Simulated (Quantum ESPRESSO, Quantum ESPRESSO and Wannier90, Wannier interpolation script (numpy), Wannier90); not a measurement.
# Mo: Hall response at cheaper and tighter settings

Cheaper and tighter settings are run for Mo. Which results move, and what do they cost?

Program: Quantum ESPRESSO and Wannier90. Level of theory: PBE, plane waves, spinors with spin–orbit coupling; Wannier interpolation. Results are calculated unless marked as measured.

**1. The structure**

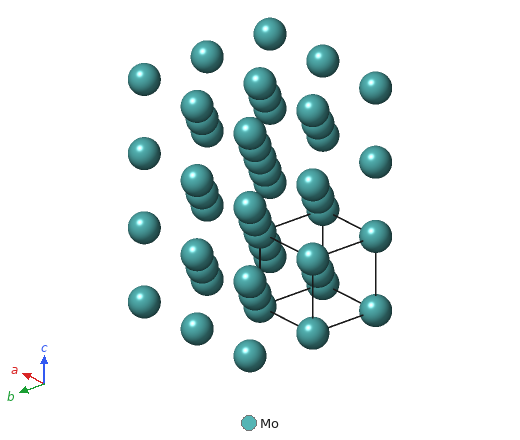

The starting structure, seen from a free direction (molybdenum teal). 2×2×3 cells are drawn. This picture shows the conventional cell, with its axes. Some periodic images of atoms are drawn too.

Coordinates:

```cif
data_structure
_symmetry_space_group_name_H-M 'Im-3m'
_symmetry_Int_Tables_number 229
_cell_length_a 3.1468
_cell_length_b 3.1468
_cell_length_c 3.1468
_cell_angle_alpha 90.000
_cell_angle_beta 90.000
_cell_angle_gamma 90.000
_cell_volume 31.16
loop_
_atom_site_label
_atom_site_type_symbol
_atom_site_symmetry_multiplicity
_atom_site_Wyckoff_symbol
_atom_site_fract_x
_atom_site_fract_y
_atom_site_fract_z
_atom_site_occupancy
Mo1 Mo 2 a 0.00000 0.00000 0.00000 1
```

The cell is taken from the Crystallography Open Database. 

**2. SCF on spinors, Quantum ESPRESSO**

A spin Hall current needs spin–orbit coupling here, so the states are spinors from the start. The run fixes the density and the energy scale for the windows of the Wannier step.

scf.in

```
&control
  calculation = 'scf', prefix = 'w', outdir = './tmp', pseudo_dir = './pseudo'
/
&system
  ibrav = 0, nat = 1, ntyp = 1
  ecutwfc = 60
  occupations = 'smearing', smearing = 'fd', degauss = 0.003675
  nbnd = 29
  noncolin = .true., lspinorb = .true.
/
&electrons
  conv_thr = 1e-09, mixing_beta = 0.4, mixing_mode = 'plain', electron_maxstep = 100
/
CELL_PARAMETERS angstrom
 -1.57341500 1.57341500 1.57341500
 1.57341500 -1.57341500 1.57341500
 1.57341500 1.57341500 -1.57341500
ATOMIC_SPECIES
 Mo 1.0 Mo.upf
ATOMIC_POSITIONS crystal
 Mo 0.00000000 0.00000000 0.00000000
K_POINTS automatic
 8 8 8 0 0 0
```

Command:

```
OMP_NUM_THREADS=1 mpirun -n 4 pw.x -nk 4 -in scf.in > scf.out
```

Log:

```text
[excerpt: banner, timings and solver notes left out]
Program PWSCF v.7.5 starts
     bravais-lattice index     =            0
     lattice parameter (alat)  =       5.1499  a.u.
     unit-cell volume          =     105.1445 (a.u.)^3
     number of atoms/cell      =            1
     number of atomic types    =            1
     number of electrons       =        14.00
     number of Kohn-Sham states=           29
[...]
Called by electrons:
     Called by c_bands:
     Called by *egterg:
     Called by h_psi:
                                        0.00s GPU  (     302 calls)
     General routines
     Parallel routines
=------------------------------------------------------------------------------=
   JOB DONE.
=------------------------------------------------------------------------------=
=------------------------------------------------------------------------------=
   JOB DONE.
=------------------------------------------------------------------------------=
[key lines of the parts left out:]
!    total energy              =    -140.54000771 Ry
the Fermi energy is    21.3464 ev
convergence has been achieved in   9 iterations
```

It took 10 s on 4 MPI ranks of Intel Xeon at 2.50GHz (Skylake/Cascade Lake), shared host; 39 s of CPU time.

This step gave:

```
Fermi energy : 21.35 eV
```

The run, held to time reversal, converged; its Fermi energy lies at 21.35 eV on this program's zero.

**3. Non-self-consistent run**

This interface needs every point of a uniform mesh, without symmetry, and many empty states for the outer window.

nscf.in

```
&control
  calculation = 'nscf', prefix = 'w', outdir = './tmp', pseudo_dir = './pseudo', verbosity = 'low'
/
&system
  ibrav = 0, nat = 1, ntyp = 1
  ecutwfc = 60
  occupations = 'smearing', smearing = 'fd', degauss = 0.003675
  nbnd = 46
  noncolin = .true., lspinorb = .true.
  nosym = .true., noinv = .true.
/
&electrons
  conv_thr = 1e-09, mixing_beta = 0.4, mixing_mode = 'plain', electron_maxstep = 100, diago_full_acc = .true.
/
CELL_PARAMETERS angstrom
 -1.57341500 1.57341500 1.57341500
 1.57341500 -1.57341500 1.57341500
 1.57341500 1.57341500 -1.57341500
ATOMIC_SPECIES
 Mo 1.0 Mo.upf
ATOMIC_POSITIONS crystal
 Mo 0.00000000 0.00000000 0.00000000
K_POINTS crystal
125
 0.0000000000 0.0000000000 0.0000000000 0.00800000
 0.0000000000 0.0000000000 0.2000000000 0.00800000
 0.0000000000 0.0000000000 0.4000000000 0.00800000
 ... (the rest of the uniform mesh)
```

Command:

```
OMP_NUM_THREADS=1 mpirun -n 4 pw.x -nk 4 -in nscf.in > nscf.out
```

Log:

```text
[excerpt: banner, timings and solver notes left out]
[banner, memory and clock lines left out]
     bravais-lattice index     =            0
     lattice parameter (alat)  =       5.1499  a.u.
     unit-cell volume          =     105.1445 (a.u.)^3
     number of atoms/cell      =            1
     number of atomic types    =            1
     number of electrons       =        14.00
     number of Kohn-Sham states=           46
     kinetic-energy cutoff     =      60.0000  Ry
     charge density cutoff     =     240.0000  Ry
[...]
Dense  grid:     6603 G-vectors     FFT dimensions: (  25,  25,  25)
     The potential is recalculated from file :
     ./tmp/w.save/charge-density
     Starting wfcs are   20 randomized atomic wfcs +   26 random wfcs
     Band Structure Calculation
     End of band structure calculation
     Number of k-points >= 100: set verbosity='high' to print the bands.
     the Fermi energy is    21.6184 ev
     (compare with:    21.3464 eV, computed in scf)
     XML data file, pseudopotentials, collected wavefunctions
                                        0.00s GPU  (    1170 calls)
                                        0.00s GPU  (    1170 calls)
```

Run time: 44 s. Hardware: 4 MPI ranks; 2.9 min of CPU time.

**4. Overlaps, projections and spin matrices**

Overlaps between neighbouring points give spreads and the position operator; the spin matrices serve the spin current.

pw2wan.in

```
&inputpp
  outdir = './tmp', prefix = 'w', seedname = 'w'
  write_mmn = .true., write_amn = .true., write_spn = .true., spn_formatted = .true.
/
```

Command:

```
OMP_NUM_THREADS=1 mpirun -n 4 pw2wannier90.x -in pw2wan.in > pw2wannier90.out
```

Log:

```text
[excerpt: banner, timings and solver notes left out]
[banner, memory and clock lines left out]
     Reading nscf_save data
     ./tmp/w.save/
     IMPORTANT: XC functional enforced from input :
     Exchange-correlation= PBE
                           (   1   4   3   4   0   0   0)
     Any further DFT definition will be discarded
     Please, verify this is what you really want
     Reading collected, re-writing distributed wavefunctions
      Spin CASE ( non-collinear )
  Wannier mode is: standalone
  -----------------
  *** Reading nnkp
  -----------------
[...]
0.000000    0.000000    0.000000  1  1  1    1.000000
[... cut ...]
  *** Compute  A projections
  Number of local k points =      125
  AMN calculated
  ---------------
  *** Compute  M
  ---------------
  Number of local k points =      125
  MMN calculated
  ------------------
  *** Compute  Spin
  ------------------
  Number of local k points =      125
  SPIN calculated
  *** Orbital terms are not computed
  *** SHC terms are not computed
  ----------------
  *** Write bands
  ----------------
  *** Plot info is not printed
  *** Parity info is not printed
  ------------
  *** Stop pp
  ------------
     Internal routines:
     Internal routines:
```

Elapsed: 24 s, on 4 MPI ranks.

**5. Wannier90**

The subspace is chosen for smoothness across the zone with the frozen states kept; with no localisation steps the functions are the projections of the trial orbitals on that subspace.

w.win

```
num_wann = 18
num_bands = 38
exclude_bands = 1-8
dis_win_max = 63.37
dis_froz_max = 23.35
dis_num_iter = 100
dis_conv_tol = 1e-7
dis_mix_ratio = 0.8
num_iter = 0
conv_tol = 1e-6
conv_window = 4
num_print_cycles = 50
guiding_centres = true
spinors = true
spn_formatted = true
write_u_matrices = true
begin projections
f=0.000000,0.000000,0.000000:s;p;d
end projections
begin unit_cell_cart
ang
 -1.57341500 1.57341500 1.57341500
 1.57341500 -1.57341500 1.57341500
 1.57341500 1.57341500 -1.57341500
end unit_cell_cart
begin atoms_frac
Mo 0.00000000 0.00000000 0.00000000
end atoms_frac
mp_grid = 5 5 5
begin kpoints
 0.0000000000 0.0000000000 0.0000000000
 0.0000000000 0.0000000000 0.2000000000
 0.0000000000 0.0000000000 0.4000000000
 ... (the rest of the uniform mesh)
end kpoints
```

Command:

```
OMP_NUM_THREADS=1 mpirun -n 4 wannier90.x w > wannier90.out
```

Log:

```text
[excerpt: banners, tables of k-points and intermediate centres left out]
                                    SYSTEM
                                    ------
                              Lattice Vectors (Ang)
                    a_1    -1.573415   1.573415   1.573415
                    a_2     1.573415  -1.573415   1.573415
                    a_3     1.573415   1.573415  -1.573415
                   Unit Cell Volume:      15.58080  (Ang^3)
                        Reciprocal-Space Vectors (Ang^-1)
                    b_1    -0.000000   1.996671   1.996671
[...]
 All done: wannier90 exiting
```

This step gave:

```
gauge-invariant spread : 15.62 Å²
diagonal spread        : 1.98e-4 Å²
off-diagonal spread    : 10.57 Å²
total spread           : 26.19 Å²
```

Interpolated by postw90 (geninterp) along a path through the zone, the model misses the run's bands near the Fermi energy by 49 meV r.m.s. (179 meV at most).

**6. Berry-phase sums**

The spin Berry curvature peaks sharply where spin–orbit coupling splits states near the Fermi energy, so the sum is repeated on finer meshes, and a temperature smooths the occupation step.

A script takes Wannier90's subspace and gauge as they are, with no iterations of its own, and reads the exact spin matrices. Pairs of states closer than 0.02 eV are damped in the spin and orbital sums (the key broadening serves the optics alone). Meshes are rounded to multiples of the Wannier mesh, and the results are averaged over the point group, which imposes its zeros and equalities. The key l_leaves_out drops the listed p shells from the orbital operator. 

berry.in

```
seed = w
model = wannier90
reduce_mesh = true
fermi_energy = 21.34637
temperature = 300
threads = 4
electrons = 6
meshes = 45 45 45  95 95 95  140 140 140
outer_window = 14.03 63.37
frozen_window = 14.03 23.35
l_leaves_out = 2  # p shells of the metals
broadening = 0.1
```

Command:

```
python berry.py berry.in
```

Log:

```text
Wannier interpolation of Berry-phase quantities

 bands 38, functions 18, k-points 125 (5 5 5), neighbours 12
 states in the outer window: 34 to 36; frozen: 4 to 12
 subspace: Omega_I = 15.6195 A^2 [...]; least singular value of the projections 5.21e-02; [...]; share on the trial orbitals 0.9742
 total spread 26.1947 A^2
   n      centre (A)                     spread (A^2)
   1    0.0000    0.0000    0.0000     2.0721
   2    0.0000    0.0000    0.0000     2.0721
   3    0.0000    0.0000    0.0000     2.1010
   4    0.0000    0.0000    0.0000     2.1010
   5    0.0000    0.0000    0.0000     2.1010
   6    0.0000    0.0000    0.0000     2.1010
[...]
sums are averaged over 96 operations of the point group (48 with time reversal)
 Fermi level of the model for 6 electrons at 300 K: 21.5198 eV (+173 meV from the typed one)
 model ready after 9 s

 anomalous Hall conductivity at the Fermi level (S/cm)
   mesh            T = 0: yz          zx          xy    |  T: yz          zx          xy       seconds   points summed
   45   45   45          0.0         0.0         0.0  |         0.0         0.0         0.0      42.9     91125
   95   95   95          0.0         0.0         0.0  |         0.0         0.0         0.0      12.5     27500
  140  140  140          0.0         0.0         0.0  |         0.0         0.0         0.0      31.4     78000
 mesh 45 45 45: spin Hall z:xy x:yz y:zx    -252.4    -252.4    -252.4; orbital    4593.4    4593.4    4593.4; Nernst   0.000   0.000   0.000
 mesh 95 95 95: spin Hall z:xy x:yz y:zx    -251.0    -251.0    -251.0; orbital    4595.8    4595.8    4595.8; Nernst   0.000   0.000   0.000
 mesh 140 140 140: spin Hall z:xy x:yz y:zx    -251.3    -251.3    -251.3; orbital    4595.8    4595.8    4595.8; Nernst   0.000   0.000   0.000
 largest part removed by the averaging on the shifted mesh 45 45 45 (noise of model and mesh): ahc 0, shc 3, ohc 29

 at the Fermi level, T = 300 K: states below 6.000, density of states 0.599 /eV a cell
[...]
plasma energies xx yy zz (eV):    9.038    9.038    9.038
[...]
spin Hall conductivity ((hbar/e) S/cm); rows current, columns field
   x         0.0        0.0        0.0
             0.0        0.0     -251.3
             0.0      251.3        0.0
   y         0.0        0.0      251.3
             0.0        0.0        0.0
          -251.3        0.0        0.0
   z         0.0     -251.3        0.0
           251.3        0.0        0.0
             0.0        0.0        0.0
 orbital (atom-centred) Hall conductivity ((hbar/e) S/cm); rows current, columns field
   x         0.0        0.0        0.0
             0.0        0.0     4595.8
             0.0    -4595.8        0.0
   y         0.0        0.0    -4595.8
             0.0        0.0        0.0
          4595.8        0.0        0.0
   z         0.0     4595.8        0.0
         -4595.8        0.0        0.0
             0.0        0.0        0.0
[...]
done after 96 s
```

Wall time 97 s (4 threads); peak memory 0.22 GiB.

Counting electrons on the dense mesh moves the Fermi energy by +173 meV from the typed one; the mesh and smearing of the self-consistent run and the miss of the model all enter. All sums of the script use the moved value.

The model follows the run's bands within 1.5 eV of the Fermi energy to 49 meV r.m.s. and 179 meV at worst, inside the 50 and 400 meV that were set as limits.

On the meshes from coarse to fine the spin Hall component z:xy at 300 K reads -252, -251 and -251 (hbar/e) S/cm. The last step changes it by under 1 %, so at the Fermi energy the sum has settled for this model.

T = 300 K, mesh [140, 140, 140]. Table of spin Hall conductivity, z:xy = x:yz = y:zx by shift of the Fermi energy, zero at the neutral filling:

| shift of the Fermi energy (eV) | spin Hall conductivity, z:xy = x:yz = y:zx ((hbar/e) S/cm) |
| --- | --- |
| -1.4 | -361 |
| -1.2 | -397 |
| -1.0 | -395 |
| -0.8 | -353 |
| -0.6 | -322 |
| -0.4 | -286 |
| -0.2 | -265 |
| 0.0 | -251 |
| 0.2 | -235 |
| 0.4 | -217 |
| 0.6 | -206 |
| 0.8 | -197 |
| 1.0 | -182 |
| 1.2 | -156 |
| 1.4 | 129 |

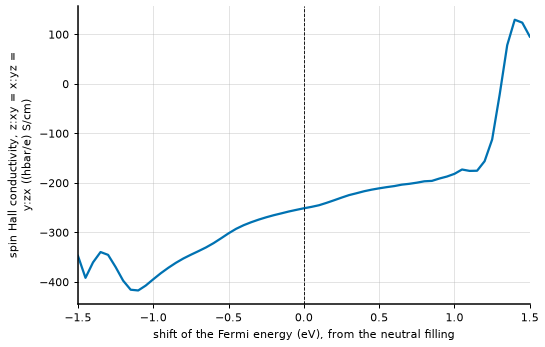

Spin Hall conductivity, z:xy = x:yz = y:zx, plotted against shift of the Fermi energy.

**7. The state with spin–orbit coupling, Quantum ESPRESSO**

The chain is run anew with the cutoff, the self-consistent mesh, the Wannier mesh and the top of the frozen window raised together, so their effects aren't told apart.

scf.in: that of step 2 with these lines changed.

```diff
@@ -5,3 +5,3 @@
   ibrav = 0, nat = 1, ntyp = 1
-  ecutwfc = 60
+  ecutwfc = 68
   occupations = 'smearing', smearing = 'fd', degauss = 0.003675
@@ -22,2 +22,2 @@
 K_POINTS automatic
- 8 8 8 0 0 0
+ 9 9 9 0 0 0
```

Command:

```
OMP_NUM_THREADS=1 mpirun -n 4 pw.x -nk 4 -in scf.in > scf.out
```

Log:

```text
[excerpt: banner, timings and solver notes left out]
[banner, memory and clock lines left out]
     bravais-lattice index     =            0
     lattice parameter (alat)  =       5.1499  a.u.
     unit-cell volume          =     105.1445 (a.u.)^3
     number of atoms/cell      =            1
     number of atomic types    =            1
     number of electrons       =        14.00
     number of Kohn-Sham states=           29
[...]
The total energy is F=E-TS. E is the sum of the following terms:
     one-electron contribution =     -17.64193328 Ry
     hartree contribution      =      17.68026407 Ry
     xc contribution           =     -20.63711897 Ry
     ewald contribution        =    -119.94822844 Ry
     convergence has been achieved in   8 iterations
     XML data file, charge density, pseudopotentials, collected wavefunctions
                                        0.00s GPU  (     295 calls)
                                        0.00s GPU  (     295 calls)
[key lines of the parts left out:]
!    total energy              =    -140.54741425 Ry
the Fermi energy is    21.4331 ev
```

Wall time 18 s (4 MPI ranks).

Read from the output:

- Fermi energy: 21.43 eV

The run, held to time reversal, converged; its Fermi energy lies at 21.43 eV on this program's zero.

Against the run before, the free energy moves by -101 meV an atom.

**8. Wannier90**

Wannier90 is run for this member, with no localisation steps.

w.win: that of step 5 with these lines changed.

```diff
@@ -3,4 +3,4 @@
 exclude_bands = 1-8
-dis_win_max = 63.37
-dis_froz_max = 23.35
+dis_win_max = 62.33
+dis_froz_max = 24.43
 dis_num_iter = 100
@@ -28,7 +28,7 @@
 end atoms_frac
-mp_grid = 5 5 5
+mp_grid = 6 6 6
 begin kpoints
  0.0000000000 0.0000000000 0.0000000000
- 0.0000000000 0.0000000000 0.2000000000
- 0.0000000000 0.0000000000 0.4000000000
+ 0.0000000000 0.0000000000 0.1666666667
+ 0.0000000000 0.0000000000 0.3333333333
  ... (the rest of the uniform mesh)
```

Command:

```
OMP_NUM_THREADS=1 mpirun -n 4 wannier90.x w > wannier90.out
```

Log:

```text
[excerpt: banners, tables of k-points and intermediate centres left out]
                                    SYSTEM
                                    ------
                              Lattice Vectors (Ang)
                    a_1    -1.573415   1.573415   1.573415
                    a_2     1.573415  -1.573415   1.573415
                    a_3     1.573415   1.573415  -1.573415
                   Unit Cell Volume:      15.58080  (Ang^3)
                        Reciprocal-Space Vectors (Ang^-1)
                    b_1    -0.000000   1.996671   1.996671
[...]
 All done: wannier90 exiting
```

Read from the output:

* gauge-invariant spread: 16.47 Å²
* diagonal spread: 2.89e-4 Å²
* off-diagonal spread: 11.32 Å²
* total spread: 27.79 Å²

Interpolated by postw90 (geninterp) along a path through the zone, the model misses the run's bands near the Fermi energy by 9.4 meV r.m.s. (43 meV at most).

(Continued in part 2 of 2.)

[Logs and program files are shortened in this print: banners, set-up blocks, solver, clock and traceback lines can be left out without a mark of their own.]

[Logs are printed without paths, hosts, clocks, repeated set-up lines and the standing remarks that a program may print on its own settings, such as how far it seeks lower states.]

[Hosts, paths, dates, database ids (printed as entryN), source tags and the programs' standing remarks are cut or masked in the printed files.]

[Where a cell is said to come from a database of computed structures, the database is the Materials Project.]

[Lattice constants of own cells that a recipe calls measured were typed without a cited source.]
